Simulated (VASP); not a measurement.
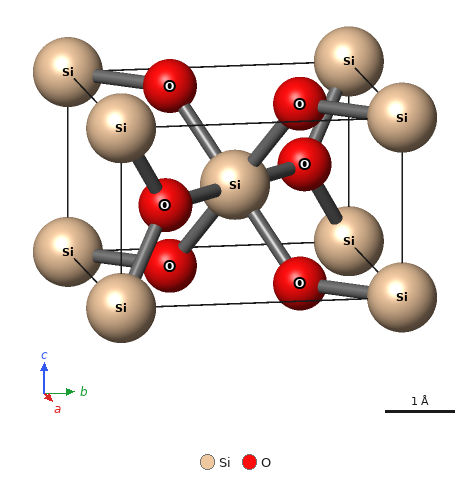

*The input geometry (ball-and-stick view of the cell of the calculation, seen slightly off an axis).*

## Single-point calculation at one volume of an equation of state of SiO$_{2}$

System: SiO$_{2}$ (P4₂/mnm, 6 atoms in the cell).
Method: Kohn-Sham DFT of a periodic cell, LDA, VASP PAW LDA potentials, recommended, no spin polarisation (VASP 6.6.1).

The structure derives from a Materials Project entry. It belongs to a series of runs on one base structure; here: equation of state over the scaled cells.

**INCAR**
```
SYSTEM = SiO2
PREC = Accurate ; ENCUT = 520
EDIFF = 1E-6 ; ISMEAR = 0
SIGMA = 0.02 ; LREAL = .FALSE.
LASPH = .TRUE. ; NELM = 100
ALGO = Normal ; ISIF = 2
LWAVE = .FALSE. ; LCHARG = .FALSE.
KPAR = 2
```

**KPOINTS**
```
regular mesh
0
G
  6 6 8
  0 0 0
```

**POSCAR**
```
SiO2                                    
1.0
    4.1543884117     -0.0000000000      0.0000000000
    0.0000000000      4.1543884117      0.0000000000
    0.0000000000      0.0000000000      2.6660552999
  Si              O             
     2     4
Direct
     0.0000000000000000    0.0000000000000000    0.0000000000000000
     0.5000000000000000    0.5000000000000000    0.5000000000000000
     0.8053650953116257    0.1946349046883742    0.5000000000000000
     0.3053650953116258    0.3053650953116258    0.0000000000000000
     0.1946349046883742    0.8053650953116257    0.5000000000000000
     0.6946349046883743    0.6946349046883743    0.0000000000000000
```

Machine: 1 thread of Intel Xeon (Emerald Rapids), 64 GiB of memory available, shared host.

Launched with:
```bash
cat potpaw_LDA.64/Si/POTCAR potpaw_LDA.64/O/POTCAR > POTCAR
mpirun -np 2 vasp_std > vasp.out
```

**Summary**

| quantity | value |
| --- | --- |
| outcome | converged |
| space group (tolerance 0.01 Å) | P4₂/mnm (136) |
| wall time | 34 s |
